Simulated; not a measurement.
# NiO (Fm-3m): the volume at zero pressure

Where does the pressure of NiO (Fm-3m) vanish?

Program: an electronic-structure code. Level of theory: DFT PBE+U (U_eff = 6.2 eV on Ni 3d), scalar-relativistic, plane waves, PAW. These are calculated values, not measurements.

## (1) Starting point

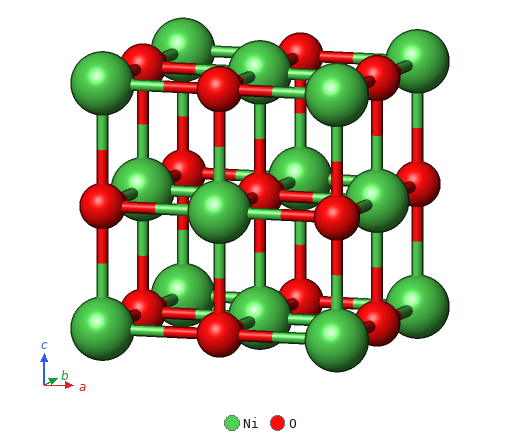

The starting structure, seen slightly off an axis (nickel green, oxygen red). Atoms on the faces are drawn again on the opposite ones. The cell drawn here is the conventional one.

Structure file:

```cif
data_structure
_symmetry_space_group_name_H-M 'P 1'
_symmetry_Int_Tables_number 1
_cell_length_a 2.9499
_cell_length_b 2.9499
_cell_length_c 2.9499
_cell_angle_alpha 60.000
_cell_angle_beta 60.000
_cell_angle_gamma 60.000
_cell_volume 18.15
loop_
_atom_site_label
_atom_site_type_symbol
_atom_site_fract_x
_atom_site_fract_y
_atom_site_fract_z
_atom_site_occupancy
Ni1 Ni 0.00000 0.00000 0.00000 1
O1 O 0.50000 0.50000 0.50000 1
```

Starting moments: Ni 2.00 μB.

## (2) First run, at the start cell

The input, input.yaml:

```yaml
crystal:
  lattice:
    - [0.0, 2.0859016414, 2.0859016414]
    - [2.0859016414, 0.0, 2.0859016414]
    - [2.0859016414, 2.0859016414, 0.0]
  atoms:
    - { symbol: Ni, position: [0.0, 0.0, 0.0], spin: 2.0 }
    - { symbol: O, position: [0.5, 0.5, 0.5] }
basis:
  ecutwfc: 420
  ecutrho_ratio: 4
kpoints:
  mp_grid: { grid: [6, 6, 6] }
hamiltonian:
  xc: pbe
  hubbard: { sites: [{ species: Ni, l: d, u_eff: 6.2 }] }
scf:
  occupations: { method: gaussian, width: 0.05 }
output:
  forces: true
  stress: true
  eigenvalues: true
  populations: true
  hubbard: { sites: [{ species: Ni, l: d }] }
magnetization:
  spin_polarized: true
```

Started as:

```
dft run input.yaml --threads 4 --pin off --max-ram 10240MiB --backend cpu --events-out ev --progress --plain --runs-dir out
```

Log:

```text
Warning: RAYON_NUM_THREADS=4 ignored (pool sized by the plan → 4); use --threads N
Ni: projections on atomic orbitals take those of the free atom [Ne] 3s2 3p6 3d8 4s2, of charge +0.00 (hamiltonian.pseudopotentials.projection_atoms); the dataset's partial waves leave at most 1.6e-6 of an orbital's norm unspanned inside its sphere
O: projections on atomic orbitals take those of the free atom [He] 2s2 2p4, of charge +0.00 (hamiltonian.pseudopotentials.projection_atoms); the dataset's partial waves leave at most 1.9e-8 of an orbital's norm unspanned inside its sphere
Engine: dft, aarch64-unknown-linux-gnu
Pseudopotentials: kind: paw
Pseudopotential: Ni, paw, valence charge 18, recommended cutoff 420 eV (normal), Ni.paw
Pseudopotential: O, paw, valence charge 6, recommended cutoff 420 eV (normal), O.paw
Functional definition: PBE
  parameter kappa = 0.804
  parameter beta = 0.06672455060314922
  exchange = pbe_x(kappa = kappa, mu = beta*pi^2/3)
  correlation = pbe_c(beta = beta)
Crystal: 2 atoms, lattice volume = 18.151 Å³
Basis set: ecut = 420 eV, 339 PW (Γ), exchange–correlation on 40×40×40 points (8 copies of the dense FFT grid, shifted against one another)
Bands: 17, of which v1, the nominal top of the filled ones, is band 12 counted from 1 (11 counted from 0)
Symmetry: 48 space group operations
Space group: Fm-3m (ITA 225), of the structure as read, at distance tolerance 2.6e-5 Å
Magnetic group: BNS 225.116 (UNI 1618), of the structure as read, at distance tolerance 2.6e-5 Å
k-points: 16 of 216
Non-local potential: Ni, projectors of the file, l = 0: 3, l = 1: 2, l = 2: 3, l = 3: 1
Non-local potential: O, projectors of the file, l = 0: 2, l = 1: 2, l = 2: 1
PAW form: soft (Blöchl's): semilocal exchange-correlation on the pseudo side does not see the compensation charge
PAW one-centre angular grid: Ni, 590 points (default); XC on 64 Gauss nodes
PAW one-centre angular grid: O, 110 points (default); XC on 64 Gauss nodes
Initial density: superposition of atomic densities (chi_scale 0.1, normalization cell, long waves kept (reshape's long-wave potential 0.00 eV rms))
Starting moments: Σ|m| = 2 μB on 1 of 2 sites
Initial wavefunctions: pseudopotential atomic-orbital guess
Functional: x = pbe(κ = 0.804, μ = 0.2195149727645171), c = pbe(β = 0.06672455060314922)
SCF iter   1: F=—  HF=-6405.645078 eV  |F-HF|=—  |Δ(HF+E_count)|=         —  Δρ=4.05e-1 (↑1.12e-1 ↓4.05e-1)  dr2=3.30e1  dr2_m=4.94e0  M=0.487 μB ∫|m|=0.490 μB  β_m=0.30  ethr=3.10e-3  ⟨swp⟩=5.3  Hψ=2368  notcnv=0
preconditioner: auto → none  [insulator: Δε(μ)=0.068 eV  Ē_g=16.598 eV  σ=0.050 eV  W_gap=0.58  n_scr=8 (ndim 8)  ℏωp=34.9 eV  f_vac=0.000  D(μ)=1.09/eV (n_scr^D=14)  ε∞_Penn≈5.4]
SCF iter   2: F=—  HF=-6406.583447 eV  |F-HF|=—  |Δ(HF+E_count)|=   9.38e-1  Δρ=2.48e-1 (↑1.56e-1 ↓2.48e-1)  dr2=1.93e1  dr2_m=8.33e-1  M=2.009 μB ∫|m|=2.037 μB  β_m=1.00  ethr=3.10e-3  ⟨swp⟩=3.9  Hψ=1604  notcnv=0  defer=24
SCF iter   3: F=—  HF=-6403.199970 eV  |F-HF|=—  |Δ(HF+E_count)|=    3.38e0  Δρ=7.65e-2 (↑7.65e-2 ↓6.22e-2)  dr2=1.92e0  dr2_m=6.15e-2  M=2.000 μB ∫|m|=2.016 μB  β_m=0.30  ethr=3.10e-3  ⟨swp⟩=3.1  Hψ=1459  notcnv=0  defer=16
SCF iter   4: F=—  HF=-6404.417380 eV  |F-HF|=—  |Δ(HF+E_count)|=    1.22e0  Δρ=1.63e-1 (↑5.32e-2 ↓1.63e-1)  dr2=5.58e0  dr2_m=8.25e-1  M=1.530 μB ∫|m|=1.533 μB  β_m=0.30  ethr=3.10e-3  ⟨swp⟩=3.1  Hψ=1394  notcnv=0  defer=21
SCF iter   5: F=—  HF=-6404.059850 eV  |F-HF|=—  |Δ(HF+E_count)|=   3.58e-1  Δρ=4.88e-2 (↑2.93e-2 ↓4.88e-2)  dr2=6.04e-1  dr2_m=5.71e-2  M=2.000 μB ∫|m|=2.009 μB  β_m=1.00  ethr=3.10e-3  ⟨swp⟩=3.2  Hψ=1256  notcnv=0  defer=20
SCF iter   6: F=—  HF=-6404.285015 eV  |F-HF|=—  |Δ(HF+E_count)|=   2.25e-1  Δρ=2.16e-2 (↑1.93e-2 ↓2.16e-2)  dr2=2.42e-1  dr2_m=6.07e-4  M=2.000 μB ∫|m|=2.009 μB  β_m=1.00  ethr=2.52e-3  ⟨swp⟩=2.0  Hψ=934  notcnv=0  defer=22
SCF iter   7: F=—  HF=-6404.466786 eV  |F-HF|=—  |Δ(HF+E_count)|=   1.82e-1  Δρ=1.57e-2 (↑1.31e-2 ↓1.57e-2)  dr2=1.23e-1  dr2_m=3.35e-4  M=2.000 μB ∫|m|=2.008 μB  β_m=1.00  ethr=1.01e-3  ⟨swp⟩=2.0  Hψ=698  notcnv=0  defer=22
SCF iter   8: F=—  HF=-6404.552423 eV  |F-HF|=—  |Δ(HF+E_count)|=   8.56e-2  Δρ=5.13e-3 (↑5.13e-3 ↓4.53e-3)  dr2=1.30e-2  dr2_m=5.02e-5  M=2.000 μB ∫|m|=2.007 μB  β_m=0.30  ethr=5.14e-4  ⟨swp⟩=2.1  Hψ=902  notcnv=0  defer=21
SCF iter   9: F=—  HF=-6404.607976 eV  |F-HF|=—  |Δ(HF+E_count)|=   5.56e-2  Δρ=1.18e-3 (↑6.90e-4 ↓1.18e-3)  dr2=2.78e-4  dr2_m=6.20e-5  M=2.000 μB ∫|m|=2.007 μB  β_m=1.00  ethr=5.43e-5  ⟨swp⟩=2.1  Hψ=887  notcnv=0  defer=21
SCF iter  10: F=—  HF=-6404.637190 eV  |F-HF|=—  |Δ(HF+E_count)|=   2.92e-2  Δρ=2.03e-3 (↑2.84e-4 ↓2.03e-3)  dr2=5.97e-4  dr2_m=1.80e-4  M=2.000 μB ∫|m|=2.007 μB  β_m=1.00  ethr=1.16e-6  ⟨swp⟩=2.0  Hψ=990  notcnv=0  defer=21
SCF iter  11: F=—  HF=-6404.653006 eV  |F-HF|=—  |Δ(HF+E_count)|=   1.58e-2  Δρ=9.45e-4 (↑9.45e-4 ↓1.52e-4)  dr2=1.03e-4  dr2_m=4.78e-5  M=2.000 μB ∫|m|=2.007 μB  β_m=1.00  ethr=1.16e-6  ⟨swp⟩=2.0  Hψ=897  notcnv=0  defer=21
SCF iter  12: F=—  HF=-6404.661828 eV  |F-HF|=—  |Δ(HF+E_count)|=   8.82e-3  Δρ=7.65e-4 (↑6.83e-4 ↓7.65e-4)  dr2=1.63e-6  dr2_m=8.67e-5  M=2.000 μB ∫|m|=2.007 μB  β_m=1.00  ethr=4.29e-7  ⟨swp⟩=2.1  Hψ=929  notcnv=0  defer=21
SCF iter  13: F=—  HF=-6404.666703 eV  |F-HF|=—  |Δ(HF+E_count)|=   4.88e-3  Δρ=7.31e-4 (↑3.34e-4 ↓7.31e-4)  dr2=2.47e-5  dr2_m=4.69e-5  M=2.000 μB ∫|m|=2.007 μB  β_m=1.00  ethr=6.80e-9  ⟨swp⟩=2.6  Hψ=1026  notcnv=0  defer=21
SCF iter  14: F=—  HF=-6404.669510 eV  |F-HF|=—  |Δ(HF+E_count)|=   2.81e-3  Δρ=6.73e-4 (↑1.21e-4 ↓6.73e-4)  dr2=4.91e-5  dr2_m=2.58e-5  M=2.000 μB ∫|m|=2.007 μB  β_m=0.30  ethr=6.80e-9  ⟨swp⟩=2.4  Hψ=1003  notcnv=0  defer=21
Mixer restart at iter 14: flushing history
spin-set hold released at iteration 14 (site moments contracting): the magnetisation degrees of freedom join the quasi-Newton model from the next iteration; the mixer history was flushed
SCF iter  15: F=—  HF=-6404.671184 eV  |F-HF|=—  |Δ(HF+E_count)|=   1.67e-3  Δρ=7.57e-4 (↑3.23e-4 ↓7.57e-4)  dr2=3.70e-5  dr2_m=4.70e-5  M=2.000 μB ∫|m|=2.007 μB  β_m=0.65  ethr=6.80e-9  ⟨swp⟩=2.6  Hψ=980  notcnv=0  defer=21
SCF iter  16: F=—  HF=-6404.673220 eV  |F-HF|=—  |Δ(HF+E_count)|=   2.04e-3  Δρ=4.02e-4 (↑4.02e-4 ↓4.00e-4)  dr2=2.94e-6  dr2_m=2.51e-5  M=2.000 μB ∫|m|=2.007 μB  β_m=0.82  ethr=6.80e-9  ⟨swp⟩=3.1  Hψ=1339  notcnv=0  defer=21
SCF iter  17: F=—  HF=-6404.673231 eV  |F-HF|=—  |Δ(HF+E_count)|=   1.11e-5  Δρ=1.47e-4 (↑5.83e-5 ↓1.47e-4)  dr2=4.42e-6  dr2_m=6.91e-7  M=2.000 μB ∫|m|=2.007 μB  β_m=0.72  ethr=6.80e-9  ⟨swp⟩=2.0  Hψ=997  notcnv=0  defer=21
SCF iter  18: F=—  HF=-6404.673230 eV  |F-HF|=—  |Δ(HF+E_count)|=   4.06e-7  Δρ=8.36e-5 (↑8.36e-5 ↓6.00e-5)  dr2=2.86e-6  dr2_m=7.65e-8  M=2.000 μB ∫|m|=2.007 μB  β_m=0.57  ethr=6.80e-9  ⟨swp⟩=2.0  Hψ=779  notcnv=0  defer=21
SCF iter  19: F=—  HF=-6404.673230 eV  |F-HF|=—  |Δ(HF+E_count)|=   5.43e-7  Δρ=4.11e-5 (↑4.11e-5 ↓1.84e-5)  dr2=3.09e-7  dr2_m=3.89e-8  M=2.000 μB ∫|m|=2.007 μB  β_m=0.49  ethr=6.80e-9  ⟨swp⟩=2.2  Hψ=716  notcnv=0  defer=21
SCF iter  20: F=-6404.673230 eV  HF=-6404.673230 eV  |F-HF|=1.65e-8  |Δ(HF+E_count)|=   1.07e-7  Δρ=1.62e-5 (↑1.62e-5 ↓2.86e-6)  dr2=2.39e-8  dr2_m=1.42e-8  M=2.000 μB ∫|m|=2.007 μB  ethr=4.17e-10  ⟨swp⟩=5.3  Hψ=2405  notcnv=0
SCF 1 converged in 20 iterations: F = -6404.673230 eV  dr2 = 2.39e-8
Symmetry: 8 space group operations
k-points: 36 of 216
Initial density: read from a saved state, or passed on in memory by an earlier SCF of this step, an earlier step, the calling program or the single point that the run made first
Starting moments: Σ|m| = 2 μB on 1 of 2 sites; this step starts from the density that it was given
Initial wavefunctions: those read from a saved state, or passed on in memory by an earlier step or the calling program
iter 1 solved again at ethr=9.94e-11 eV; its pass at ethr=4.17e-6 eV (dr2=2.39e-8 eV) is discarded
SCF iter   1: F=—  HF=-6404.673230 eV  |F-HF|=—  |Δ(HF+E_count)|=         —  Δρ=1.62e-5 (↑1.62e-5 ↓2.86e-6)  dr2=2.39e-8  dr2_m=1.42e-8  M=2.000 μB ∫|m|=2.007 μB  ethr=9.94e-11  ⟨swp⟩=1.0  Hψ=7162  notcnv=0
preconditioner: auto → none  [insulator: Δε(μ)=2.222 eV  Ē_g=16.582 eV  σ=0.050 eV  W_gap=1.00  n_scr=8 (ndim 8)  ℏωp=34.9 eV  f_vac=0.000  D(μ)=0.00/eV (n_scr^D=0)  ε∞_Penn≈5.4]
an SCF along what the orbitals of the run's state read of its open shells (or to have them read: on a GPU, or by another smearing), with 40 of the crystal's symmetry operations given up (36 k-points in place of 16), reached no lower state that the run goes on to. This is no proof of a minimum
SCF converged after 20 iterations
Magnetization: 2.0000 μB (13.0000 up, 11.0000 down)
Absolute magnetization: 2.0054 μB (∫|ρ↑−ρ↓|, with the PAW one-centre terms)
Spin contamination: 0.0014 ħ² per cell (⟨S²⟩ above its minimum at these occupations)
Per-site moments (μB) at R_I (Å): [(1.7203180831136953, 0.8604344270775), (0.2047318116133796, 0.8604344270775)]
Free energy (F): -6404.673230 eV
Harris-Foulkes:  -6404.673230 eV  (|F-HF|=1.65e-8)
Internal energy: -6404.673230 eV  (E = F + TS)
E sigma→0 (E₀):  -6404.673230 eV
Fermi energy:    14.938705 eV
--- Per-component energies (eV) ---
  E_band       = -356.021227
  E_kinetic    = 450.461757
  E_local      = -3980.720619  (includes V_loc(G=0)·N_el)
  E_nonlocal   = 690.050366
  E_hartree    = 1634.976935
  E_xc         = -156.303871
  E_vxc        = -200.506906  (∫ρ·V_xc dr)
  E_hubbard    = 0.761187  (on-site DFT+U / exact-exchange correction)
  E_vhub       = -24.042776  (the Hubbard potential's part of the band-sum identity)
  E_paw        = -1789.103279  (= ΣΔE_a)
  E_vpaw       = -561.224717  (= ΣTr[D̂ρ^β])
  E_aug_tail   = 0.003204  (compensation charges beyond the density's cutoff)
  E_ewald      = -3254.798910
  E_smearing   = -0.000000  (= −TS)
  E_closure    = 0.000000  (closes the sum)
  Σ components = -6404.673230   (vs F -6404.673230, Δ=0.00e0)
--- Forces (eV/Å), atoms counted from 1 ---
  atom   1  Ni    -0.00000000     0.00000000     0.00000000
  atom   2  O      0.00000000    -0.00000000     0.00000000
  max |Σ_I F_I| component: 1.26e-29 eV/Å
--- Stress (GPa, compression-positive) ---
       14.336757       0.000000       0.000000
        0.000000      14.336757      -0.000000
       -0.000000       0.000000      14.336757
  P = ⅓ Tr σ = 14.3368 GPa (143.368 kbar)
--- Band table (eV; the first three rows and the last of 32) ---
  k-point 0 ↑: bands = ["-90.7503", "-51.1075", "-51.1075", "-51.1075", "-5.4494", "7.4350", "7.4350", "8.1595", "8.1595", "8.1595", "12.0501", "12.0501", "12.0501", "16.1199", "32.2774", "33.2510", "33.2510"]
  k-point 1 ↑: bands = ["-90.7497", "-51.1149", "-51.1085", "-51.1085", "-5.1279", "7.0686", "7.0686", "7.7493", "8.2773", "8.2773", "10.8721", "12.5620", "12.5620", "17.7943", "28.4572", "32.0363", "32.0363"]
  k-point 2 ↑: bands = ["-90.7489", "-51.1297", "-51.1106", "-51.1106", "-4.3951", "6.3355", "6.4330", "6.4330", "8.6069", "8.6069", "10.3053", "13.4305", "13.4305", "19.7484", "25.3957", "29.4843", "29.4843"]
  k-point 15 ↓: bands = ["-88.5013", "-48.9411", "-48.9320", "-48.9273", "-3.3250", "7.9109", "7.9879", "10.1504", "10.2014", "10.7398", "11.1277", "16.7722", "17.2050", "22.7248", "25.5603", "25.9172", "29.3181"]
Occupation matrices written to <dir>
--- Löwdin populations: 2 sites ---
  site symbol       q [e]    m [muB]
     0     Ni     16.7832     1.7254
     1      O      7.0949     0.2695
  spilling = 0.005080 (of n_electrons = 24.000000)
--- Occupation matrices: 1 shell (run DFT+U table (all-electron-ortho-atomic); ε = 1.07e-3) ---
  Ni0 d_3D: site group Oh (m-3m)
  Ni0 d_3D up     Tr n = 4.9913  λ = 0.997 0.997 0.999 0.999 0.999  [2× z2 0.50 (Eg 1.00) Eg(1.00) | 3× xz 0.33 (T2g 1.00) T2g(1.00)]
  Ni0 d_3D dn     Tr n = 3.2555  λ = 0.132 0.132 0.997 0.997 0.997  [2× z2 0.50 (Eg 1.00) Eg(1.00) | 3× xz 0.33 (T2g 1.00) T2g(1.00)]
  Tr n, λ and their labels are of the run-group-symmetrised matrices; stabiliser: 48 of 96 elements of G0×{1,Θ} (closed), max defect 3.0e-15 at τ = 2.3e-4
```

Wall time 1.5 s (4 threads of Arm Neoverse V1, shared host); peak memory 0.31 GiB.

Result: volume 9.076 Å³/atom, pressure 14.34 GPa, mesh gap 2.22 eV, moments in the atoms' spheres Ni 1.72; O 0.20 μB.

## (3) The same volume, run 2

Changes to input.yaml since step 2:

```diff
@@ -12,3 +12,3 @@
 kpoints:
-  mp_grid: { grid: [6, 6, 6] }
+  mp_grid: { grid: [10, 10, 10] }
 hamiltonian:
@@ -18,2 +18,3 @@
   occupations: { method: gaussian, width: 0.05 }
+  lower_state_search: "off"
 output:
@@ -26 +27,7 @@
   spin_polarized: true
+checkpoint:
+  read: start.run
+  write: ck
+  compress: false
+  write_wavefunctions: false
+  write_every: 100000
```

start.run holds the state that an earlier run reached from these same starting moments.

Started as:

```
dft run input.yaml --threads 4 --pin off --max-ram 10240MiB --backend cpu --events-out ev --progress --plain --runs-dir out
```

Log:

```text
Warning: RAYON_NUM_THREADS=4 ignored (pool sized by the plan → 4); use --threads N
Ni: projections on atomic orbitals take those of the free atom [Ne] 3s2 3p6 3d8 4s2, of charge +0.00 (hamiltonian.pseudopotentials.projection_atoms); the dataset's partial waves leave at most 1.6e-6 of an orbital's norm unspanned inside its sphere
O: projections on atomic orbitals take those of the free atom [He] 2s2 2p4, of charge +0.00 (hamiltonian.pseudopotentials.projection_atoms); the dataset's partial waves leave at most 1.9e-8 of an orbital's norm unspanned inside its sphere
[... 9 set-up lines as earlier in the session ...]
Crystal: 2 atoms, lattice volume = 18.151 Å³
Basis set: ecut = 420 eV, 339 PW (Γ), exchange–correlation on 40×40×40 points (8 copies of the dense FFT grid, shifted against one another)
Bands: 17, of which v1, the nominal top of the filled ones, is band 12 counted from 1 (11 counted from 0)
[... 2 set-up lines as earlier in the session ...]
Magnetic group: BNS 225.116 (UNI 1618), of the structure as read, at distance tolerance 2.6e-5 Å
k-points: 47 of 1000
[... 6 set-up lines as earlier in the session ...]
Stability of the state it starts from, as read at its close in the collinear treatment: not read negative (Ritz values of 1 − χ₀K, real part plus size of imaginary part, from 0.71 to 0.83, by its mixing steps under the symmetry group of the SCF that read it); its run was given moments
Starting moments: Σ|m| = 2 μB on 1 of 2 sites; this step starts from the density that it was given
[... 2 set-up lines as earlier in the session ...]
iter 1 solved again at ethr=2.47e-9 eV; its pass at ethr=3.10e-3 eV (dr2=5.92e-7 eV) is discarded
SCF iter   1: F=—  HF=-6404.673845 eV  |F-HF|=—  |Δ(HF+E_count)|=         —  Δρ=5.92e-5 (↑5.92e-5 ↓2.35e-5)  dr2=1.07e-6  dr2_m=8.46e-8  M=2.000 μB ∫|m|=2.006 μB  β_m=0.30  ethr=2.47e-9  ⟨swp⟩=3.7  Hψ=12223  notcnv=0
preconditioner: auto → none  [insulator: Δε(μ)=2.222 eV  Ē_g=16.578 eV  σ=0.050 eV  W_gap=1.00  n_scr=8 (ndim 8)  ℏωp=34.9 eV  f_vac=0.000  D(μ)=0.00/eV (n_scr^D=0)  ε∞_Penn≈5.4]
iter 2 did not close the SCF: its close was put off for a magnetic moment that had not settled (scf_convergence_deferred on its scf_iter line)
SCF iter   2: F=-6404.673844 eV  HF=-6404.673844 eV  |F-HF|=5.47e-9  |Δ(HF+E_count)|=   1.81e-7  Δρ=2.49e-5 (↑2.38e-5 ↓2.49e-5)  dr2=7.29e-8  dr2_m=6.22e-8  M=2.000 μB ∫|m|=2.006 μB  β_m=0.31  ethr=4.17e-10  ⟨swp⟩=4.5  Hψ=7019  notcnv=0
iter 3 did not close the SCF: its close was put off for a magnetic moment that had not settled (scf_convergence_deferred on its scf_iter line)
SCF iter   3: F=-6404.673845 eV  HF=-6404.673844 eV  |F-HF|=2.60e-8  |Δ(HF+E_count)|=   1.33e-8  Δρ=1.57e-5 (↑1.57e-5 ↓1.56e-5)  dr2=1.28e-8  dr2_m=3.50e-8  M=2.000 μB ∫|m|=2.006 μB  β_m=0.47  ethr=3.04e-10  ⟨swp⟩=2.6  Hψ=5289  notcnv=0
SCF iter   4: F=-6404.673845 eV  HF=-6404.673845 eV  |F-HF|=3.95e-10  |Δ(HF+E_count)|=   3.04e-8  Δρ=9.91e-6 (↑7.59e-6 ↓9.91e-6)  dr2=7.39e-9  dr2_m=9.78e-9  M=2.000 μB ∫|m|=2.006 μB  ethr=5.34e-11  ⟨swp⟩=1.6  Hψ=4649  notcnv=0
SCF 1 converged in 4 iterations: F = -6404.673845 eV  dr2 = 7.39e-9
SCF converged after 4 iterations
Magnetization: 2.0000 μB (13.0000 up, 11.0000 down)
Absolute magnetization: 2.0053 μB (∫|ρ↑−ρ↓|, with the PAW one-centre terms)
Spin contamination: 0.0015 ħ² per cell (⟨S²⟩ above its minimum at these occupations)
Per-site moments (μB) at R_I (Å): [(1.7203368824724277, 0.8604344270775), (0.20453307619339664, 0.8604344270775)]
Free energy (F): -6404.673845 eV
Harris-Foulkes:  -6404.673845 eV  (|F-HF|=3.95e-10)
Internal energy: -6404.673845 eV  (E = F + TS)
E sigma→0 (E₀):  -6404.673845 eV
Fermi energy:    14.938306 eV
--- Per-component energies (eV) ---
  E_band       = -356.028490
  E_kinetic    = 450.461564
  E_local      = -3980.709482  (includes V_loc(G=0)·N_el)
  E_nonlocal   = 690.044646
  E_hartree    = 1634.968058
  E_xc         = -156.305591
  E_vxc        = -200.509153  (∫ρ·V_xc dr)
  E_hubbard    = 0.761208  (on-site DFT+U / exact-exchange correction)
  E_vhub       = -24.042685  (the Hubbard potential's part of the band-sum identity)
  E_paw        = -1789.098542  (= ΣΔE_a)
  E_vpaw       = -561.218502  (= ΣTr[D̂ρ^β])
  E_aug_tail   = 0.003204  (compensation charges beyond the density's cutoff)
  E_ewald      = -3254.798910
  E_smearing   = -0.000000  (= −TS)
  E_closure    = -0.000000  (closes the sum)
  Σ components = -6404.673845   (vs F -6404.673845, Δ=0.00e0)
--- Forces (eV/Å), atoms counted from 1 ---
  atom   1  Ni    -0.00000000     0.00000000    -0.00000000
  atom   2  O      0.00000000    -0.00000000    -0.00000000
  max |Σ_I F_I| component: 1.02e-29 eV/Å
--- Stress (GPa, compression-positive) ---
       14.342142       0.000000       0.000000
       -0.000000      14.342142       0.000000
       -0.000000       0.000000      14.342142
  P = ⅓ Tr σ = 14.3421 GPa (143.421 kbar)
--- Band table (eV; the first three rows and the last of 94) ---
  k-point 0 ↑: bands = ["-90.7503", "-51.1075", "-51.1075", "-51.1075", "-5.4503", "7.4351", "7.4351", "8.1596", "8.1596", "8.1596", "12.0491", "12.0491", "12.0491", "16.1193", "32.2768", "33.2507", "33.2507"]
  k-point 1 ↑: bands = ["-90.7500", "-51.1103", "-51.1078", "-51.1078", "-5.3304", "7.2934", "7.2934", "8.0311", "8.1956", "8.1956", "11.4648", "12.2542", "12.2542", "16.8666", "30.1432", "32.8776", "32.8776"]
  k-point 2 ↑: bands = ["-90.7495", "-51.1177", "-51.1089", "-51.1089", "-4.9991", "6.9362", "6.9362", "7.5292", "8.3351", "8.3351", "10.6403", "12.7389", "12.7389", "18.2705", "27.6785", "31.4989", "31.4989"]
  k-point 46 ↓: bands = ["-88.5013", "-48.9394", "-48.9338", "-48.9273", "-3.3127", "7.8811", "7.9304", "10.0024", "10.2016", "10.8766", "11.1162", "16.7894", "17.2667", "23.2418", "25.5533", "25.7552", "28.7097"]
Occupation matrices written to <dir>
--- Löwdin populations: 2 sites ---
  site symbol       q [e]    m [muB]
     0     Ni     16.7833     1.7255
     1      O      7.0947     0.2694
  spilling = 0.005081 (of n_electrons = 24.000000)
--- Occupation matrices: 1 shell (run DFT+U table (all-electron-ortho-atomic); ε = 1.49e-2) ---
  Ni0 d_3D: site group Oh (m-3m)
  Ni0 d_3D up     Tr n = 4.9913  λ = 0.997 0.997 0.999 0.999 0.999  [5× z2 0.20 (T2g 0.60) T2g(0.60)]
  Ni0 d_3D dn     Tr n = 3.2555  λ = 0.132 0.132 0.997 0.997 0.997  [2× z2 0.50 (Eg 1.00) Eg(1.00) | 3× xz 0.33 (T2g 1.00) T2g(1.00)]
  Tr n, λ and their labels are of the run-group-symmetrised matrices; stabiliser: 48 of 96 elements of G0×{1,Θ} (closed), max defect 3.0e-15 at τ = 3.2e-3
```

Wall time 1.3 s (4 threads of Arm Neoverse V1, shared host); peak memory 0.3 GiB.

Read off: volume 9.076 Å³/atom, pressure 14.34 GPa, mesh gap 2.22 eV, moments in the atoms' spheres Ni 1.72; O 0.20 μB.

[end of part 1 of 2]
